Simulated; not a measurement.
**CdS (P6_3mc): Cd_i (6-fold void), q = 0**

How does the lattice of CdS (P6_3mc) respond to Cd_i (6-fold void) at charge 0, and which states lie at the filling edge? The model is a cell of 72 host atoms with 1 Cd put in.

Method: plane-wave PAW DFT, r2SCAN; relaxation and single points of a defect supercell.

### Step 1. The structure

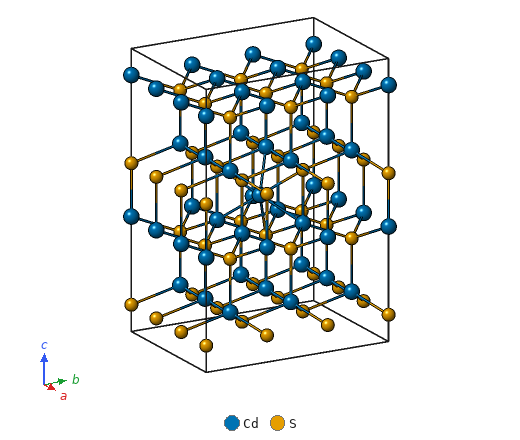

The starting structure, seen slightly off an axis (cadmium blue, sulfur orange). Bonds to atoms that aren't drawn are left out. Some periodic images of atoms are drawn too.

The cell holds 73 atoms: 37 Cd and 36 S. Its edges and angles: a = 12.492 Å, b = 12.492 Å, c = 13.535 Å, α = 90.0°, β = 90.0°, γ = 120.0°. It derives from CdS (space group P6_3mc). Nearest the centre at fractional (0.279, 0.721, 0.094): Cd73 at 0.00 Å, S23 at 2.44 Å, Cd17 at 2.44 Å, Cd10 at 2.44 Å, Cd42 at 2.44 Å, S12 at 2.44 Å, S44 at 2.44 Å, S15 at 3.80 Å.

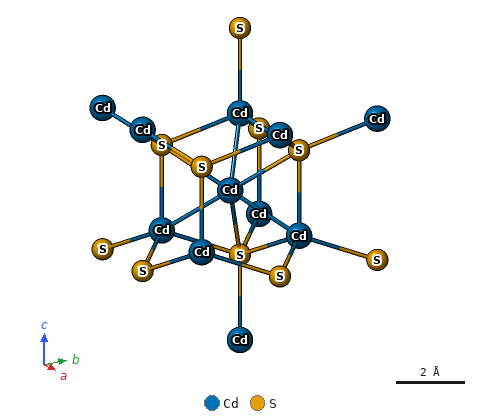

The atoms within 5 Å of the centre.

Structure file:

```xyz
73
Lattice="12.4917 0.0000 0.0000 -6.2458 10.8181 0.0000 0.0000 0.0000 13.5350" Properties=species:S:1:pos:R:3 pbc="T T T"
Cd    2.0819    1.2020    3.3845
Cd    0.0000    2.4040    0.0007
S     2.0819    1.2020    5.9344
S     0.0000    2.4040    2.5506
Cd    2.0819    1.2020   10.1520
Cd    0.0000    2.4040    6.7682
S     2.0819    1.2020   12.7019
S     0.0000    2.4040    9.3181
Cd    0.0000    4.8080    3.3845
Cd   -2.0819    6.0101    0.0007
S     0.0000    4.8080    5.9344
S    -2.0819    6.0101    2.5506
Cd    0.0000    4.8080   10.1520
Cd   -2.0819    6.0101    6.7682
S     0.0000    4.8080   12.7019
S    -2.0819    6.0101    9.3181
Cd   -2.0819    8.4141    3.3845
Cd   -4.1639    9.6161    0.0007
S    -2.0819    8.4141    5.9344
S    -4.1639    9.6161    2.5506
Cd   -2.0819    8.4141   10.1520
Cd   -4.1639    9.6161    6.7682
S    -2.0819    8.4141   12.7019
S    -4.1639    9.6161    9.3181
Cd    6.2458    1.2020    3.3845
Cd    4.1639    2.4040    0.0007
S     6.2458    1.2020    5.9344
S     4.1639    2.4040    2.5506
Cd    6.2458    1.2020   10.1520
Cd    4.1639    2.4040    6.7682
S     6.2458    1.2020   12.7019
S     4.1639    2.4040    9.3181
Cd    4.1639    4.8080    3.3845
Cd    2.0819    6.0101    0.0007
S     4.1639    4.8080    5.9344
S     2.0819    6.0101    2.5506
Cd    4.1639    4.8080   10.1520
Cd    2.0819    6.0101    6.7682
S     4.1639    4.8080   12.7019
S     2.0819    6.0101    9.3181
Cd    2.0819    8.4141    3.3845
Cd    0.0000    9.6161    0.0007
S     2.0819    8.4141    5.9344
S     0.0000    9.6161    2.5506
Cd    2.0819    8.4141   10.1520
Cd    0.0000    9.6161    6.7682
S     2.0819    8.4141   12.7019
S     0.0000    9.6161    9.3181
Cd   10.4097    1.2020    3.3845
Cd    8.3278    2.4040    0.0007
S    10.4097    1.2020    5.9344
S     8.3278    2.4040    2.5506
Cd   10.4097    1.2020   10.1520
Cd    8.3278    2.4040    6.7682
S    10.4097    1.2020   12.7019
S     8.3278    2.4040    9.3181
Cd    8.3278    4.8080    3.3845
Cd    6.2458    6.0101    0.0007
S     8.3278    4.8080    5.9344
S     6.2458    6.0101    2.5506
Cd    8.3278    4.8080   10.1520
Cd    6.2458    6.0101    6.7682
S     8.3278    4.8080   12.7019
S     6.2458    6.0101    9.3181
Cd    6.2458    8.4141    3.3845
Cd    4.1639    9.6161    0.0007
S     6.2458    8.4141    5.9344
S     4.1639    9.6161    2.5506
Cd    6.2458    8.4141   10.1520
Cd    4.1639    9.6161    6.7682
S     6.2458    8.4141   12.7019
S     4.1639    9.6161    9.3181
Cd   -1.0196    7.8007    1.2757
```

Known beforehand: the electronic dielectric constant, (6.29, 6.29, 6.38), and the static one, (9.82, 9.82, 10.49), computed on the host (DFPT, PBEsol, on the r2SCAN cell), and a cell off the functional's own equilibrium shifts the ionic part.

The cell's shortest repeat is 12.5 Å.

### Step 2. Geometry, r2SCAN

Each atom starts 0.05 Å or so off its site in a random direction: a symmetric start keeps its symmetry, and would miss off-centre moves and Jahn–Teller distortions. Forces are taken at one point at (¼, ¼, ¼).

q0.relax/input.yaml

```yaml
crystal:
  lattice:
    - [4.16389271, -3.0e-08, 0.0]
    - [-2.08194633, 3.60603688, 0.0]
    - [0.0, 0.0, 6.76750797]
  atoms:
    - { symbol: Cd, position: [0.66666667, 0.33333333, 0.50010522] }
    - { symbol: Cd, position: [0.33333333, 0.66666667, 0.00010522] }
    - { symbol: S, position: [0.66666667, 0.33333333, 0.87689478] }
    - { symbol: S, position: [0.33333333, 0.66666667, 0.37689478] }
  supercell: [3, 3, 2]
  defects:
    - { interstitial: { symbol: Cd, position: [0.278919, 0.721081, 0.09425] } }
basis:
  ecutwfc: 500
  xc_grid: 2
hamiltonian:
  xc: r2scan
  pseudopotentials: { kind: paw, paw: { folder: soft_1 } }
kpoints:
  mp_grid: { grid: [1, 1, 1], shift: [0.25, 0.25, 0.25] }
scf:
  occupations: { method: fixed }
  max_iter: 60
output:
  forces: true
  charged_corrections: { epsilon: [6.29, 6.29, 6.38], static_epsilon: [9.82, 9.82, 10.49] }
relax:
  f_tol: 0.02
  max_steps: 80
  random_displacement: { amplitude: 0.05, seed: 5926 }
checkpoint:
  write: "../q0.relax.run"
  compress: false
  write_wavefunctions: true
  write_every: 100000
```

Launch:

```sh
> dft run input.yaml --threads 32 --pin off --max-ram 56524MiB --backend cuda --events-out ev --progress --plain --runs-dir out --max-vram 78GiB
```

Numbers of over 12 decimals in the logs are rounded to 6 here.

Output:

```text
[... repeated set-up lines and file paths are left out, and long positions are rounded to six places ...]
Engine: dft, aarch64-unknown-linux-gnu
Pseudopotentials: kind: paw
Pseudopotential: Cd, paw, valence charge 20, recommended cutoff 500 eV (meta_gga), soft_1/Cd.paw
Pseudopotential: S, paw, valence charge 6, recommended cutoff 500 eV (meta_gga), soft_1/S.paw
Functional definition: r2SCAN
  parameter k0 = 0.174
  parameter k1 = 0.065
  parameter a1 = 4.9479
  exchange = r2scan_x(k0 = k0, k1 = k1, a1 = a1)
  correlation = r2scan_c
[...]
Crystal: 73 atoms, lattice volume = 1829.073 Å³
Basis set: ecut = 500 eV, 46549 PW (Γ), exchange–correlation on 192×192×200 points (8 copies of the dense FFT grid, shifted against one another)
Bands: 574, of which v1, the nominal top of the filled ones, is band 478 counted from 1 (477 counted from 0)
Symmetry: 1 space group operations
k-points: 1
Non-local potential: Cd, projectors of the file, l = 0: 3, l = 1: 2, l = 2: 2, l = 3: 1
Non-local potential: S, projectors of the file, l = 0: 2, l = 1: 2, l = 2: 1
PAW form: soft (Blöchl's): semilocal exchange-correlation on the pseudo side does not see the compensation charge
PAW frozen core: Cd, regenerated for the run's functional (the file was generated under x = pbe(κ = 0.804, μ = 0.219515), c = pbe(β = 0.066725))
PAW frozen core: S, regenerated for the run's functional (the file was generated under x = pbe(κ = 0.804, μ = 0.219515), c = pbe(β = 0.066725))
PAW one-centre angular grid: Cd, 590 points (default); XC on 160 Gauss nodes
PAW one-centre angular grid: S, 302 points (default); XC on 160 Gauss nodes
Initial density: superposition of atomic densities (chi_scale 0.1, normalization cell, long waves kept (reshape's long-wave potential 0.18 eV rms))
Initial wavefunctions: pseudopotential atomic-orbital guess
[...]
Functional: x = r2scan, c = r2scan; τ floored in thin density (d = 2e-4 eV/Å³)
iter 1 solved again at ethr=1.56e-3 eV; its pass at ethr=3.10e-3 eV (dr2=1.49e1 eV) is discarded
SCF iter   1: F=—  HF=-338586.907245 eV  |F-HF|=—  |Δ(HF+E_count)|=         —  Δρ=3.07e-2  dr2=1.50e1  dr2_τ=6.11e-1  ethr=1.56e-3  ⟨swp⟩=1.0  Hψ=2506  notcnv=0  defer=92
preconditioner: auto → Resta (q_TF=auto, 2.449 Å⁻¹)  ε∞=4.3  [insulator: Δε(μ)=0.847 eV  Ē_g=12.286 eV  n_scr=454 (ndim 8)  ℏωp=22.3 eV  f_vac=0.080  ε∞_Penn≈4.3]
SCF iter   2: F=—  HF=-338586.287428 eV  |F-HF|=—  |Δ(HF+E_count)|=   6.20e-1  Δρ=1.55e-2  dr2=3.54e0  dr2_τ=3.14e-1  ethr=1.56e-3  ⟨swp⟩=3.0  Hψ=779  notcnv=0  defer=94
[...]
SCF iter   8: F=-338587.141578 eV  HF=-338587.141578 eV  |F-HF|=1.27e-7  |Δ(HF+E_count)|=   1.93e-5  Δρ=9.27e-6  dr2=2.64e-6  dr2_τ=1.00e-7  ethr=1.05e-9  ⟨swp⟩=5.0  Hψ=1865  notcnv=0
SCF 1 converged in 8 iterations: F = -338587.141578 eV  dr2 = 2.64e-6
  greatest PAW one-centre occupation: 1.002 electrons in one spin orbital (limit 2), on the Cd atom at site 72 (counted from 0), in its partial waves of l = 0
relax step   1: F+E_penalty+E_count = -338587.14157765 eV  Δ(F+E_penalty+E_count) = +0.000e0 eV  max|allowed force component| = 3.226e0 eV/Å  Δτ_max = 0.0000 Å  (8 SCF iters, dr2 threshold 1.00e-5 eV, accepted)
[... the SCF cycles and remarks between the steps are left out from here to the last step ...]
relax step   2: F+E_penalty+E_count = -338589.81669208 eV  Δ(F+E_penalty+E_count) = -2.675e0 eV  max|allowed force component| = 1.370e0 eV/Å  Δτ_max = 0.1959 Å  (6 SCF iters, dr2 threshold 1.00e-4 eV, accepted)
relax step   3: F+E_penalty+E_count = -338590.29173098 eV  Δ(F+E_penalty+E_count) = -4.750e-1 eV  max|allowed force component| = 9.235e-1 eV/Å  Δτ_max = 0.1949 Å  (5 SCF iters, dr2 threshold 1.00e-4 eV, accepted)
relax step   4: F+E_penalty+E_count = -338590.53074062 eV  Δ(F+E_penalty+E_count) = -2.390e-1 eV  max|allowed force component| = 6.379e-1 eV/Å  Δτ_max = 0.1950 Å  (5 SCF iters, dr2 threshold 1.00e-4 eV, accepted)
relax step   5: F+E_penalty+E_count = -338590.69133792 eV  Δ(F+E_penalty+E_count) = -1.606e-1 eV  max|allowed force component| = 4.639e-1 eV/Å  Δτ_max = 0.2000 Å  (5 SCF iters, dr2 threshold 1.00e-4 eV, accepted)
relax step   6: F+E_penalty+E_count = -338590.81150962 eV  Δ(F+E_penalty+E_count) = -1.202e-1 eV  max|allowed force component| = 2.310e-1 eV/Å  Δτ_max = 0.2000 Å  (6 SCF iters, dr2 threshold 1.00e-4 eV, accepted)
relax step   7: F+E_penalty+E_count = -338590.85495009 eV  Δ(F+E_penalty+E_count) = -4.344e-2 eV  max|allowed force component| = 3.018e-2 eV/Å  Δτ_max = 0.1759 Å  (6 SCF iters, dr2 threshold 1.32e-5 eV, accepted)
relax step   8: F+E_penalty+E_count = -338590.85588449 eV  Δ(F+E_penalty+E_count) = -9.344e-4 eV  max|allowed force component| = 2.201e-2 eV/Å  Δτ_max = 0.0143 Å  (7 SCF iters, accepted)
[...]
SCF 9 converged in 7 iterations: F = -338590.856287 eV  dr2 = 1.60e-8
relax step   9: F+E_penalty+E_count = -338590.85628674 eV  Δ(F+E_penalty+E_count) = -4.023e-4 eV  max|allowed force component| = 1.354e-2 eV/Å  Δτ_max = 0.0129 Å  (7 SCF iters, accepted)
[...]
SCF 10 converged in 2 iterations: F = -338590.856287 eV  dr2 = 5.18e-9
[...]
SCF converged after 2 iterations
[...]
- { symbol: Cd, position: [0.219891, 0.780703, 0.253471] }
    - { symbol: Cd, position: [0.109631, 0.890384, -0.001443] }
    - { symbol: S, position: [0.221085, 0.779242, 0.440671] }
    - { symbol: S, position: [0.110280, 0.889940, 0.187492] }
    - { symbol: Cd, position: [0.221138, 0.779244, 0.744098] }
    - { symbol: Cd, position: [0.108967, 0.891184, 0.498711] }
    - { symbol: S, position: [0.218286, 0.782132, 0.931117] }
    - { symbol: S, position: [0.109483, 0.890768, 0.686198] }
    - { symbol: Cd, position: [0.560270, 0.120663, 0.257216] }
    - { symbol: Cd, position: [0.443416, 0.222808, 0.000907] }
    - { symbol: S, position: [0.556660, 0.114869, 0.444367] }
    - { symbol: S, position: [0.444563, 0.222807, 0.189002] }
    - { symbol: Cd, position: [0.555146, 0.110070, 0.749706] }
    - { symbol: Cd, position: [0.441776, 0.222173, 0.504417] }
    - { symbol: S, position: [0.556066, 0.113622, 0.938525] }
    - { symbol: S, position: [0.443497, 0.221886, 0.691846] }
    - { symbol: Cd, position: [0.559387, 0.440655, 0.256815] }
    - { symbol: Cd, position: [0.444797, 0.554971, -0.007543] }
    - { symbol: S, position: [0.556553, 0.443747, 0.444014] }
    - { symbol: S, position: [0.449391, 0.550632, 0.195096] }
    - { symbol: Cd, position: [0.555295, 0.444912, 0.749613] }
    - { symbol: Cd, position: [0.444401, 0.555721, 0.498645] }
    - { symbol: S, position: [0.555964, 0.444143, 0.938409] }
    - { symbol: S, position: [0.444602, 0.555301, 0.686781] }
    - { symbol: Cd, position: [0.558655, 0.779881, 0.253552] }
    - { symbol: Cd, position: [0.445106, 0.892343, -0.006530] }
    - { symbol: S, position: [0.555730, 0.778904, 0.440667] }
    - { symbol: S, position: [0.449314, 0.900672, 0.196303] }
    - { symbol: Cd, position: [0.558398, 0.779104, 0.743161] }
    - { symbol: Cd, position: [0.444157, 0.890935, 0.498593] }
    - { symbol: S, position: [0.561900, 0.781871, 0.930044] }
    - { symbol: S, position: [0.444594, 0.889543, 0.686824] }
    - { symbol: Cd, position: [0.888808, 0.111363, 0.248627] }
    - { symbol: Cd, position: [0.777535, 0.222948, 0.000508] }
    - { symbol: S, position: [0.887796, 0.112231, 0.436913] }
    - { symbol: S, position: [0.777824, 0.222480, 0.188537] }
    - { symbol: Cd, position: [0.889590, 0.110426, 0.751255] }
    - { symbol: Cd, position: [0.778346, 0.221980, 0.504649] }
    - { symbol: S, position: [0.888097, 0.111863, 0.939308] }
    - { symbol: S, position: [0.778253, 0.222040, 0.691993] }
    - { symbol: Cd, position: [0.879807, 0.440207, 0.257019] }
    - { symbol: Cd, position: [0.777322, 0.556635, 0.000805] }
    - { symbol: S, position: [0.885390, 0.443515, 0.444112] }
    - { symbol: S, position: [0.777270, 0.555486, 0.188891] }
    - { symbol: Cd, position: [0.890277, 0.445164, 0.749720] }
    - { symbol: Cd, position: [0.778182, 0.558414, 0.504413] }
    - { symbol: S, position: [0.886969, 0.444386, 0.938509] }
    - { symbol: S, position: [0.778289, 0.556650, 0.691870] }
    - { symbol: Cd, position: [0.888314, 0.777357, 0.248682] }
    - { symbol: Cd, position: [0.777654, 0.889855, -0.001160] }
    - { symbol: S, position: [0.887743, 0.777305, 0.436961] }
    - { symbol: S, position: [0.777670, 0.889277, 0.187687] }
    - { symbol: Cd, position: [0.889606, 0.779039, 0.751201] }
    - { symbol: Cd, position: [0.779598, 0.890917, 0.498285] }
    - { symbol: S, position: [0.887837, 0.777799, 0.939279] }
    - { symbol: S, position: [0.781160, 0.890726, 0.685777] }
    - { symbol: Cd, position: [0.333170, 0.667575, 0.102580] }
```

It took 17 s on 1 × NVIDIA GB200 with 32 threads of Arm Neoverse V2, shared host; peak memory 2.8 GiB; 40 s of CPU time.

Step by step:

```csv
step,energy less that of the first step (eV),largest force component (eV/Å)
1,0.0000,3.2258
2,-2.6751,1.3698
3,-3.1502,0.9235
4,-3.3892,0.6379
5,-3.5498,0.4639
6,-3.6699,0.2310
7,-3.7134,0.0302
8,-3.7143,0.0220
9,-3.7147,0.0135
```

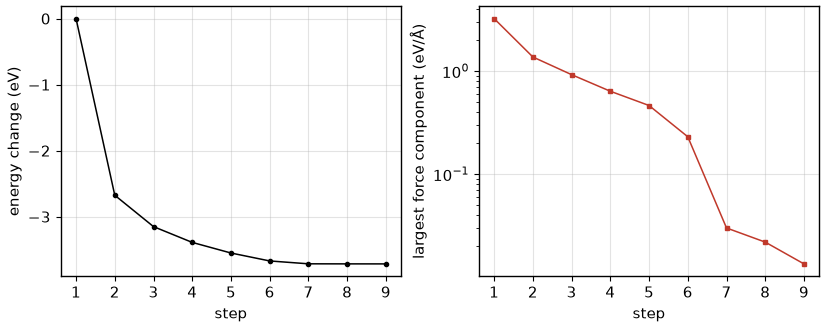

Energy and largest force along the relaxation.

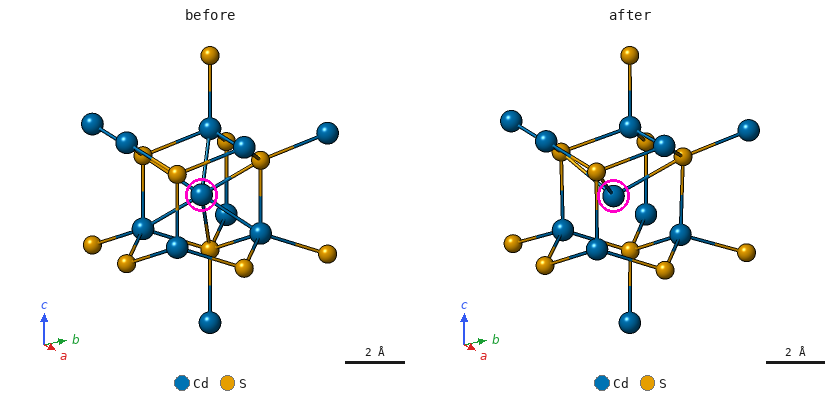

Before and after: the atoms that start within 5 Å of the centre. Cd73, which moves most, is ringed if it is among them.

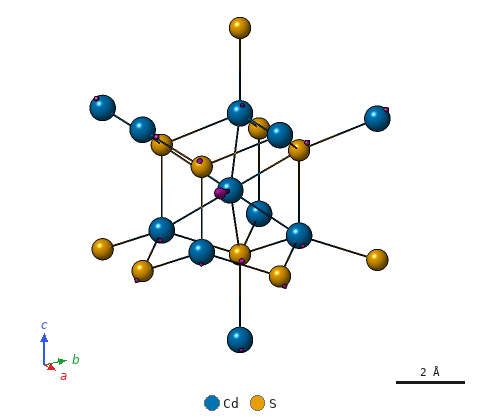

Displacements in the relaxation from the typed sites near the centre, exaggerated, the mean shift taken out; the longest in the cell stands for 1.16 Å.

The atoms that moved most (Å, from the sites as typed, ahead of the random displacement, the mean shift of all atoms taken out):

```csv
atom,dx,dy,dz,length
Cd73,1.006,-0.577,0.110,1.165
S44,-0.019,0.130,0.103,0.167
S12,-0.120,-0.045,0.102,0.164
Cd25,-0.007,0.105,0.094,0.141
S23,-0.082,0.049,-0.102,0.140
Cd57,-0.093,-0.044,0.091,0.138
S15,-0.018,-0.069,-0.117,0.137
S47,0.048,0.046,-0.117,0.134
```

The largest force component ends at 0.0135 eV/Å, within the tolerance of 0.02 eV/Å. The energy fell by 3.71 eV, counted from the randomly displaced start.

Neighbours of Cd73 at the end:

```csv
atom,distance (Å)
S36,2.816
S44,2.823
S12,2.825
Cd10,2.844
Cd42,2.845
Cd34,2.847
Cd41,3.182
Cd9,3.186
Cd17,3.189
```

(Part 1 of 2 ends here.)

[Logs are printed without paths, hosts, clocks, repeated set-up lines and the standing remarks that a program may print on its own settings, such as how far it seeks lower states.]

[Hosts, paths, dates, database ids (printed as entryN), source tags and the programs' standing remarks are cut or masked in the printed files.]

[A defect's name tells the site on which it was built; relaxed atoms can leave that site.]

[For some hosts the program warned that the k-mesh of the response run may be too coarse for force constants and the static dielectric constant; such warnings are not shown here.]
